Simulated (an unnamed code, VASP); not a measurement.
# AgBr in two plane-wave programs

One calculation is typed for both programs; each brings its own data sets and cutoff. How far apart do they land? The cell is taken from a series of runs on this material, whose earlier steps may have relaxed or scaled it; both programs get it as it stands.

Main program and level: unnamed code; plane waves, with VASP 6.6.1 beside it; dielectric response at PBEsol and single point at PBEsol.

**1. Set-up**

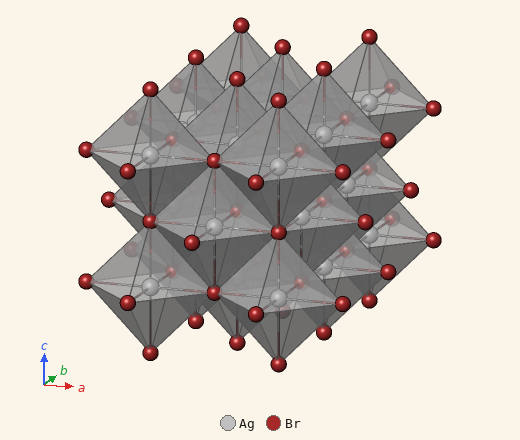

The cell as given, slightly off an axis (silver light grey, bromine red). 1×2×1 cells are drawn. This picture shows the conventional cell, with its axes. Some periodic images of atoms are drawn too.

Coordinates:

```cif
data_structure
_symmetry_space_group_name_H-M 'Fm-3m'
_symmetry_Int_Tables_number 225
_cell_length_a 5.7403
_cell_length_b 5.7403
_cell_length_c 5.7403
_cell_angle_alpha 90.000
_cell_angle_beta 90.000
_cell_angle_gamma 90.000
_cell_volume 189.15
loop_
_atom_site_label
_atom_site_type_symbol
_atom_site_symmetry_multiplicity
_atom_site_Wyckoff_symbol
_atom_site_fract_x
_atom_site_fract_y
_atom_site_fract_z
_atom_site_occupancy
Ag1 Ag 4 a 0.00000 0.00000 0.00000 1
Br1 Br 4 b 0.50000 0.00000 0.00000 1
```

**2. VASP: dielectric response, PBEsol**

The response to a field tests empty states and converges slowly with the mesh.

Lines of VASP's logs that name or quote its potential files are left out.

INCAR

```
SYSTEM = AgBr
PREC = Accurate
ENCUT = 400
EDIFF = 1E-08
NELM = 100
ISMEAR = 0
SIGMA = 0.01
LREAL = .FALSE.
ALGO = Normal
GGA = PS
NBANDS = 15
LORBIT = 11
LWAVE = .FALSE.
LCHARG = .FALSE.
KPAR = 2
ISIF = 2
LEPSILON = .TRUE.
```

POSCAR

```
AgBr
1.0
    0.0000000000      2.8701500000      2.8701500000
    2.8701500000      0.0000000000      2.8701500000
    2.8701500000      2.8701500000      0.0000000000
Ag Br
1 1
Direct
    0.0000000000      0.0000000000      0.0000000000
    0.5000000000      0.5000000000      0.5000000000
```

KPOINTS

```
Automatic mesh
0
Gamma
8 8 8
0 0 0
```

The projector-augmented-wave data sets are Ag and Br (PBE family, release 64).

Launch:

```bash
$ mpirun -np 2 vasp_std
```

Numbers of over 12 decimals in the logs are rounded to 6 here.

Log:

```text
[banner, memory and clock lines left out]
running    2 mpi-ranks, on    1 nodes
 distrk:  each k-point on    1 cores,    2 groups
 distr:  one band on    1 cores,    1 groups

 POSCAR found type information on POSCAR AgBr
 POSCAR found :  2 types and       2 ions
|                                                                             |
|               ----> ADVICE to this user running VASP <----                  |
|                                                                             |
|     You enforced a specific xc type in the INCAR file but a different       |
|     [... a line on the potential file left out ...]
|     I HOPE YOU KNOW WHAT YOU ARE DOING!                                     |
|                                                                             |

 LDA part: xc-table for (Slater+PW92), standard interpolation
 POSCAR, INCAR and KPOINTS ok, starting setup
 FFT: planning ... GRIDC
 FFT: planning ... GRID_SOFT
 FFT: planning ... GRID
 WAVECAR not read
 entering main loop
       N       E                     dE             d eps       ncg     rms          rms(c)
DAV:   1     0.742392431978E+02    0.74239E+02   -0.73775E+03   966   0.854E+02
DAV:   2    -0.341017753458E+01   -0.77649E+02   -0.73281E+02  1059   0.192E+02
DAV:   3    -0.580713706000E+01   -0.23970E+01   -0.23927E+01  1045   0.352E+01
DAV:   4    -0.581833741083E+01   -0.11200E-01   -0.11200E-01  1129   0.267E+00
DAV:   5    -0.581844660126E+01   -0.10919E-03   -0.10919E-03  1038   0.254E-01    0.633E+00
DAV:   6    -0.569265840888E+01    0.12579E+00   -0.28217E-01   982   0.748E+00    0.411E+00
DAV:   7    -0.568975041707E+01    0.29080E-02   -0.50441E-02   940   0.154E+00    0.175E+00
DAV:   8    -0.568901007263E+01    0.74034E-03   -0.32744E-03  1066   0.605E-01    0.274E-01
DAV:   9    -0.568896325549E+01    0.46817E-04   -0.38480E-04  1066   0.250E-01    0.410E-02
DAV:  10    -0.568896976012E+01   -0.65046E-05   -0.22690E-05  1073   0.667E-02    0.190E-02
DAV:  11    -0.568897299993E+01   -0.32398E-05   -0.65770E-06  1031   0.209E-02    0.584E-03
DAV:  12    -0.568897267089E+01    0.32904E-06   -0.67810E-07  1080   0.784E-03    0.208E-03
DAV:  13    -0.568897266876E+01    0.21244E-08   -0.16793E-07  1031   0.276E-03    0.633E-04
DAV:  14    -0.568897266472E+01    0.40473E-08   -0.55784E-09   694   0.484E-04
   1 F= -.56889727E+01 E0= -.56889727E+01  d E =-.835417E-60
 Linear response reoptimize wavefunctions to high precision
DAV:   1    -0.568897265896E+01    0.57537E-08   -0.20535E-09   932   0.537E-04
DAV:   2    -0.568897265907E+01   -0.11050E-09   -0.46031E-10   575   0.132E-04
DAV:   3    -0.568897265900E+01    0.72077E-10   -0.23057E-11   519   0.341E-05
 Linear response G [H, r] |phi>, progress :
  Direction:   1
       N       E                     dE             d eps       ncg     rms
RMM:   1    -0.828923735296E+02   -0.82892E+02   -0.20993E+01  1949   0.685E+01
RMM:   2    -0.751782428863E+02    0.77141E+01   -0.40866E+00  1407   0.133E+01
RMM:   3    -0.751910390118E+02   -0.12796E-01   -0.29253E-02  1448   0.108E+00
RMM:   4    -0.751914011787E+02   -0.36217E-03   -0.29974E-04  1514   0.127E-01
RMM:   5    -0.751914191398E+02   -0.17961E-04    0.16559E-05  1540   0.189E-02
RMM:   6    -0.751914217031E+02   -0.25633E-05    0.20838E-06  1558   0.308E-03
RMM:   7    -0.751914218756E+02   -0.17252E-06   -0.29997E-06  1452   0.640E-04
RMM:   8    -0.751914219272E+02   -0.51577E-07   -0.92504E-06  1177   0.243E-04
RMM:   9    -0.751914214449E+02    0.48229E-06   -0.29099E-06   896   0.192E-04
RMM:  10    -0.751914214192E+02    0.25665E-07    0.13521E-05   860   0.191E-04
RMM:  11    -0.751914213442E+02    0.75047E-07    0.70427E-06   795   0.191E-04
RMM:  12    -0.751914213356E+02    0.86203E-08   -0.30950E-06   730   0.191E-04
 Linear response G [H, r] |phi>, progress :
  Direction:   2
       N       E                     dE             d eps       ncg     rms
RMM:   1    -0.828799861382E+02   -0.82880E+02   -0.38837E+01  1885   0.668E+01
RMM:   2    -0.790330457285E+02    0.38469E+01   -0.29735E+00  1392   0.115E+01
RMM:   3    -0.790433320452E+02   -0.10286E-01   -0.21855E-02  1445   0.954E-01
RMM:   4    -0.790435579198E+02   -0.22587E-03   -0.31944E-04  1508   0.110E-01
RMM:   5    -0.790435636957E+02   -0.57759E-05   -0.41497E-06  1542   0.161E-02
RMM:   6    -0.790435639250E+02   -0.22931E-06    0.11717E-06  1552   0.263E-03
RMM:   7    -0.790435639497E+02   -0.24623E-07   -0.14262E-05  1413   0.565E-04
RMM:   8    -0.790435639477E+02    0.19213E-08   -0.17316E-05  1125   0.236E-04
RMM:   9    -0.790435641808E+02   -0.23302E-06   -0.95597E-06   879   0.196E-04
RMM:  10    -0.790435641658E+02    0.14986E-07   -0.40775E-05   837   0.195E-04
RMM:  11    -0.790435641129E+02    0.52898E-07   -0.48524E-05   781   0.196E-04
RMM:  12    -0.790435641216E+02   -0.87432E-08   -0.50704E-05   715   0.196E-04
 Linear response G [H, r] |phi>, progress :
  Direction:   3
       N       E                     dE             d eps       ncg     rms
RMM:   1    -0.774895706724E+02   -0.77490E+02    0.33350E+01  1802   0.671E+01
RMM:   2    -0.715097190156E+02    0.59799E+01   -0.32806E+00  1398   0.117E+01
RMM:   3    -0.715215744120E+02   -0.11855E-01   -0.29673E-02  1431   0.975E-01
RMM:   4    -0.715217978215E+02   -0.22341E-03   -0.47033E-04  1475   0.111E-01
[...]
RMM:  12    -0.715217993523E+02    0.10888E-08   -0.73417E-06   619   0.154E-04
 Linear response to external field (no local field effect), progress :
  Direction:   1
       N       E                     dE             d eps       ncg     rms          rms(c)
RMM:   1    -0.737919752130E+00   -0.73792E+00   -0.33486E+00  1802   0.343E+00
RMM:   2    -0.782650145420E+00   -0.44730E-01   -0.11840E-02  1418   0.564E-01
RMM:   3    -0.782832390004E+00   -0.18224E-03   -0.19089E-04  1413   0.662E-02
RMM:   4    -0.782835236201E+00   -0.28462E-05   -0.40731E-06  1434   0.923E-03
RMM:   5    -0.782835264167E+00   -0.27966E-07   -0.11424E-07  1366   0.155E-03
RMM:   6    -0.782835265832E+00   -0.16650E-08   -0.87727E-09  1120   0.262E-04
 change of polarisation eV/A/(eV/A) component  1 :     1.566     0.548     0.080
 dielectric tensor                  component  1 :     6.991     2.097     0.305
 Linear response to external field (no local field effect), progress :
  Direction:   2
       N       E                     dE             d eps       ncg     rms          rms(c)
RMM:   1    -0.828563453111E+00   -0.82856E+00   -0.37580E+00  1808   0.358E+00
RMM:   2    -0.877620178395E+00   -0.49057E-01   -0.12889E-02  1411   0.576E-01
RMM:   3    -0.877794780159E+00   -0.17460E-03   -0.21064E-04  1432   0.657E-02
RMM:   4    -0.877797887561E+00   -0.31074E-05   -0.44142E-06  1448   0.869E-03
RMM:   5    -0.877797909419E+00   -0.21858E-07   -0.11962E-07  1373   0.144E-03
RMM:   6    -0.877797911145E+00   -0.17261E-08   -0.11227E-08  1131   0.239E-04
 change of polarisation eV/A/(eV/A) component  2 :     0.548     1.756    -0.026
 dielectric tensor                  component  2 :     2.097     7.718    -0.099
 Linear response to external field (no local field effect), progress :
  Direction:   3
       N       E                     dE             d eps       ncg     rms          rms(c)
RMM:   1    -0.543393638029E+00   -0.54339E+00   -0.21707E+00  1742   0.302E+00
RMM:   2    -0.566718561239E+00   -0.23325E-01   -0.88886E-03  1407   0.485E-01
RMM:   3    -0.566860111338E+00   -0.14155E-03   -0.14966E-04  1413   0.556E-02
RMM:   4    -0.566861918654E+00   -0.18073E-05   -0.36394E-06  1429   0.780E-03
RMM:   5    -0.566861943120E+00   -0.24465E-07   -0.11799E-07  1302   0.137E-03
RMM:   6    -0.566861943988E+00   -0.86787E-09    0.71886E-10  1002   0.245E-04
 change of polarisation eV/A/(eV/A) component  3 :     0.080    -0.026     1.134
 dielectric tensor                  component  3 :     0.305    -0.099     5.338
 Linear response to external field, progress :
  Direction:   1
       N       E                     dE             d eps       ncg     rms          rms(c)
RMM:   1    -0.703974853181E+00   -0.70397E+00   -0.30993E+00  3557   0.333E+00
RMM:   2    -0.742330417869E+00   -0.38356E-01   -0.11168E-02  2866   0.536E-01    0.131E+00
RMM:   3    -0.716833950117E+00    0.25496E-01   -0.24305E-02  2754   0.763E-01    0.687E-01
RMM:   4    -0.728701923001E+00   -0.11868E-01   -0.19537E-02  2796   0.713E-01    0.144E-01
RMM:   5    -0.737639792516E+00   -0.89379E-02   -0.50251E-04  2868   0.151E-01    0.188E-02
RMM:   6    -0.737868105713E+00   -0.22831E-03   -0.15173E-05  2864   0.235E-02    0.774E-03
RMM:   7    -0.738271802865E+00   -0.40370E-03   -0.24361E-06  2891   0.111E-02    0.260E-03
RMM:   8    -0.738323576825E+00   -0.51774E-04   -0.21951E-07  2878   0.312E-03    0.398E-04
RMM:   9    -0.738327167100E+00   -0.35903E-05   -0.34319E-08  3019   0.701E-04    0.131E-04
RMM:  10    -0.738326942980E+00    0.22412E-06   -0.18742E-07  2507   0.206E-04    0.212E-05
RMM:  11    -0.738327021377E+00   -0.78398E-07    0.21785E-08  1403   0.370E-05    0.813E-06
 change of polarisation eV/A/(eV/A) component  1 :     1.406     0.387     0.119
 dielectric tensor                  component  1 :     6.380     1.483     0.455
 Linear response to external field, progress :
  Direction:   2
       N       E                     dE             d eps       ncg     rms          rms(c)
RMM:   1    -0.702961382350E+00   -0.70296E+00   -0.30891E+00  3578   0.335E+00
RMM:   2    -0.742329953151E+00   -0.39369E-01   -0.11221E-02  2866   0.542E-01    0.131E+00
RMM:   3    -0.716831960542E+00    0.25498E-01   -0.24302E-02  2753   0.764E-01    0.687E-01
RMM:   4    -0.728701373081E+00   -0.11869E-01   -0.19540E-02  2800   0.713E-01    0.144E-01
RMM:   5    -0.737642451813E+00   -0.89411E-02   -0.50243E-04  2874   0.151E-01    0.188E-02
RMM:   6    -0.737869524884E+00   -0.22707E-03   -0.15134E-05  2868   0.235E-02    0.772E-03
RMM:   7    -0.738272661036E+00   -0.40314E-03   -0.24316E-06  2894   0.111E-02    0.260E-03
RMM:   8    -0.738324144476E+00   -0.51483E-04   -0.20973E-07  2886   0.311E-03    0.398E-04
RMM:   9    -0.738327927534E+00   -0.37831E-05   -0.25242E-08  3009   0.700E-04    0.131E-04
RMM:  10    -0.738327711176E+00    0.21636E-06   -0.10516E-07  2524   0.206E-04    0.210E-05
RMM:  11    -0.738327796616E+00   -0.85440E-07    0.65292E-09  1423   0.386E-05    0.807E-06
 change of polarisation eV/A/(eV/A) component  2 :     0.382     1.406    -0.030
 dielectric tensor                  component  2 :     1.462     6.380    -0.117
 Linear response to external field, progress :
  Direction:   3
       N       E                     dE             d eps       ncg     rms          rms(c)
RMM:   1    -0.702940556888E+00   -0.70294E+00   -0.30889E+00  3578   0.335E+00
RMM:   2    -0.742328254522E+00   -0.39388E-01   -0.11228E-02  2866   0.542E-01    0.131E+00
RMM:   3    -0.716827322565E+00    0.25501E-01   -0.24346E-02  2752   0.764E-01    0.687E-01
RMM:   4    -0.728697142301E+00   -0.11870E-01   -0.19559E-02  2799   0.713E-01    0.144E-01
RMM:   5    -0.737642054723E+00   -0.89449E-02   -0.50265E-04  2872   0.151E-01    0.188E-02
RMM:   6    -0.737868147669E+00   -0.22609E-03   -0.15094E-05  2862   0.235E-02    0.772E-03
RMM:   7    -0.738272038962E+00   -0.40389E-03   -0.24360E-06  2890   0.111E-02    0.260E-03
RMM:   8    -0.738323711131E+00   -0.51672E-04   -0.20179E-07  2887   0.311E-03    0.398E-04
RMM:   9    -0.738327367692E+00   -0.36566E-05   -0.22965E-09  3029   0.699E-04    0.131E-04
RMM:  10    -0.738327142383E+00    0.22531E-06    0.28817E-08  2517   0.206E-04    0.211E-05
RMM:  11    -0.738327223880E+00   -0.81497E-07    0.26824E-08  1417   0.386E-05    0.806E-06
 change of polarisation eV/A/(eV/A) component  3 :     0.109     0.231     1.406
 dielectric tensor                  component  3 :     0.418     0.883     6.380
 Born effective charges drift removed
```

From OUTCAR (step 2):

```text
ion  position               nearest neighbor table
   1  0.000  0.000  0.000-   2 2.87   2 2.87   2 2.87   2 2.87   2 2.87   2 2.87
   2  0.500  0.500  0.500-   1 2.87   1 2.87   1 2.87   1 2.87   1 2.87   1 2.87

  LATTYP: Found a face centered cubic cell.
 ALAT       =     5.7403000000

 Subroutine GETGRP returns: Found 48 space group operations
 (whereof 48 operations were pure point group operations)

The static configuration has the point symmetry O_h .

 Found     29 irreducible k-points:

   k-points           NKPTS =     29   k-points in BZ     NKDIM =     29   number of bands    NBANDS=     15

   dimension x,y,z NGX =    28 NGY =   28 NGZ =   28
   dimension x,y,z NGXF=    56 NGYF=   56 NGZF=   56

   ENCUT  =  400.0 eV  29.40 Ry    5.42 a.u.   6.62  6.62  6.62*2*pi/ulx,y,z

   NELECT =      18.0000    total number of electrons

 k-points in reciprocal lattice and weights: Automatic mesh
   0.00000000  0.00000000  0.00000000       0.002
   0.12500000  0.00000000  0.00000000       0.016
   0.25000000  0.00000000  0.00000000       0.016
   0.37500000  0.00000000  0.00000000       0.016
   0.50000000  0.00000000  0.00000000       0.008
   0.12500000  0.12500000  0.00000000       0.012
   0.25000000  0.12500000  0.00000000       0.047
   0.37500000  0.12500000  0.00000000       0.047
   0.50000000  0.12500000  0.00000000       0.047
[...]
-0.37500000  0.50000000  0.12500000       0.023
  -0.25000000  0.50000000  0.25000000       0.012

 average (electrostatic) potential at core
       1 -73.6817       2 -62.0499

  Total       -0.5519063     -0.5519063     -0.5519063      0.0000000      0.0000000     -0.0000000
  in kB      -18.6995924    -18.6995924    -18.6995924      0.0000000      0.0000000     -0.0000000
  external PRESSURE =     -18.6995924 kB  Pullay stress =       0.0000000 kB

  energy-cutoff  :      400.00
  volume of cell :       47.29
      direct lattice vectors                 reciprocal lattice vectors
     0.000000000  2.870150000  2.870150000    -0.174206923  0.174206923  0.174206923
     2.870150000  0.000000000  2.870150000     0.174206923 -0.174206923  0.174206923
     2.870150000  2.870150000  0.000000000     0.174206923  0.174206923 -0.174206923

 POSITION                                       TOTAL-FORCE (eV/Angst)
 -----------------------------------------------------------------------------------
      0.00000      0.00000      0.00000        -0.000000      0.000000     -0.000000
      2.87015      2.87015      2.87015         0.000000     -0.000000      0.000000
 -----------------------------------------------------------------------------------
    total drift:                                0.000000      0.000000      0.000000

 MACROSCOPIC STATIC DIELECTRIC TENSOR (including local field effects in DFT)
 ------------------------------------------------------
           6.380267     0.000000     0.000000
          -0.000000     6.380267     0.000000
          -0.000000     0.000000     6.380267
 ------------------------------------------------------

 PIEZOELECTRIC TENSOR (including local field effects)  for field in x, y, z        (C/m^2)
          XX          YY          ZZ          XY          YZ          ZX
  --------------------------------------------------------------------------------
  x     0.00000     0.00000     0.00000     0.00000     0.00000     0.00000
  y     0.00000     0.00000     0.00000     0.00000     0.00000     0.00000
  z     0.00000     0.00000     0.00000     0.00000     0.00000     0.00000

 BORN EFFECTIVE CHARGES (including local field effects) (in |e|, cummulative output)
 ---------------------------------------------------------------------------------
 ion    1
    1     1.52284     0.00000     0.00000
    2     0.00000     1.52284     0.00000
    3     0.00000     0.00000     1.52284
 ion    2
    1    -1.52284     0.00000     0.00000
    2     0.00000    -1.52284     0.00000
    3     0.00000     0.00000    -1.52284
```

Energies printed during the response cycles are not total energies of the cell.

(Part 1 of 2 ends here.)

[Lines on the potential files, build, host, timing and source positions are cut from VASP's logs without a mark.]

[Logs are printed without paths, hosts, clocks, repeated set-up lines and the standing remarks that a program may print on its own settings, such as how far it seeks lower states.]

[Hosts, paths, dates, database ids (printed as entryN), source tags and the programs' standing remarks are cut or masked in the printed files.]
